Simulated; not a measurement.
# Zone-centre vibrations of CdBr₂

CdBr₂, trigonal, space group R3̄m (No. 166), a = 3.917 Å and c = 18.284 Å. The modes were computed with LDA by linear response. Each line is drawn with a width of 12 cm⁻¹, chosen for the plot; the lines are those of transverse modes, and the longitudinal ones of polar modes lie higher.

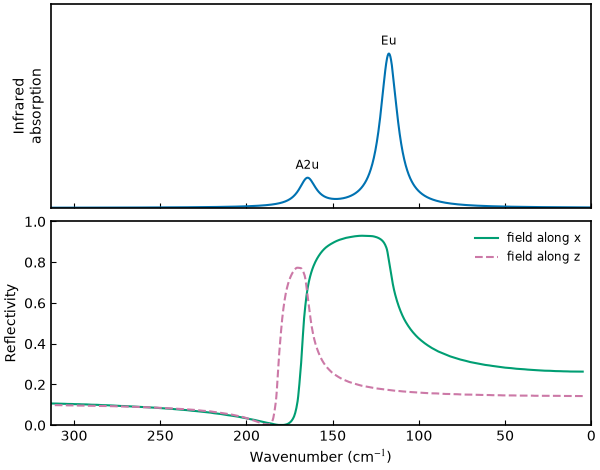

The primitive cell has three atoms, so there are 6 optical modes at the zone centre; they fall on four frequencies. The strongest infrared line is the Eu one at 117.4 cm⁻¹. With the field along x more than 80 % of the light is reflected from about 115 to 160 cm⁻¹: the reststrahlen band. The reflectivity treats each mode as an oscillator whose damping is assumed to be 2 % of its frequency.

| frequency (cm⁻¹) | modes | symmetry | infrared (strongest = 100) |
| --- | --- | --- | --- |
| 82.1 | 2 | Eg | 0 |
| 117.4 | 2 | Eu | 100 |
| 150.0 | 1 | A1g | 0 |
| 164.6 | 1 | A2u | 18 |

Run time: 47 s on 4 threads of Arm Neoverse V1, shared host (DFPT phonons, LDA, CdBr2, 3 atoms, k-mesh 6×6×6, cutoff 420 eV).
